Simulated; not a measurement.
# Band structure of CdSe

Cadmoselite (CdSe) in the hexagonal space group P6₃mc; a = 4.300 Å and c = 7.020 Å. The bands below were taken from an r²SCAN calculation by the program (a plane-wave cutoff of 500 eV and 6 × 6 × 4 k-points). Dots are the computed points. Zero is the top of the valence band.

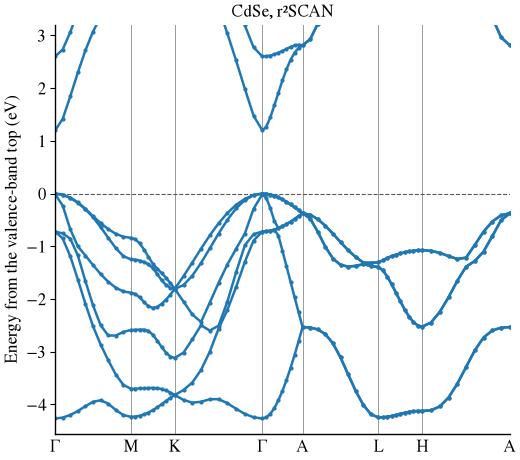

**Where on the path does the valence band peak?** At Γ.

**Where is the bottom of the conduction band?** At Γ.

**Is the gap on this path direct, and how large is it?** Direct, 1.20 eV.

The run leaves out spin–orbit coupling, which splits some of these bands by up to a few tenths of an eV.

Run time: 29 s on 8 threads of Arm Neoverse V2, shared host (SCF and bands, r2SCAN, CdSe, 4 atoms, k-mesh 6×6×4, cutoff 500 eV).
